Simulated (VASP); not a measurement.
# Density of states of Bi₂Te₂Se

Bi₂Te₂Se in the trigonal space group R3̄m, with a = 4.289 Å and c = 29.703 Å. Calculated in VASP with the PBEsol functional (9 × 9 × 9 k-points). The cell was relaxed with PBEsol. Zero is the Fermi level.

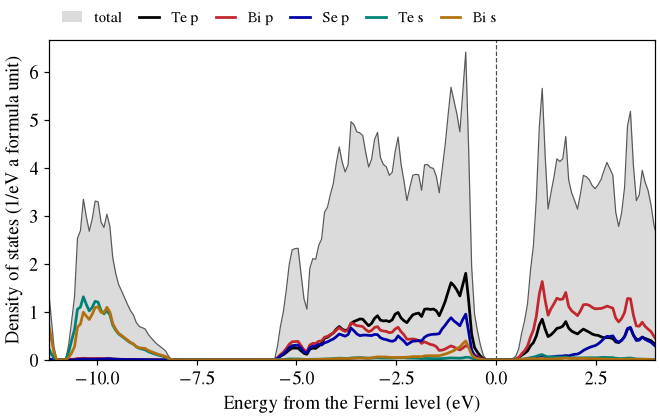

At the Fermi level there are 0 states per eV and formula unit. That is little: over the 2 eV below, the mean is 3.2, so the Fermi level sits in a dip. From about −5.5 eV up to zero the filled states follow one another without a break and hold 18 electrons a formula unit. Below them, between −10.7 and −8.2 eV, lie states for 4 electrons: a mix of Te s (35 %) and Bi s (35 %). The run's other 26 electrons a formula unit lie deeper. The curves by orbital and the shares of the total count only what lies inside spheres round the atoms; the rest lies between them. The run leaves out spin–orbit coupling, which for Bi and Te splits and shifts bands noticeably.

Run time: 37 s on 4 MPI ranks of Intel Xeon 6975P-C (Granite Rapids), shared host (VASP, SCF and DOS, PBEsol, Bi2Te2Se, 5 atoms, k-mesh 9×9×9, cutoff 400 eV).
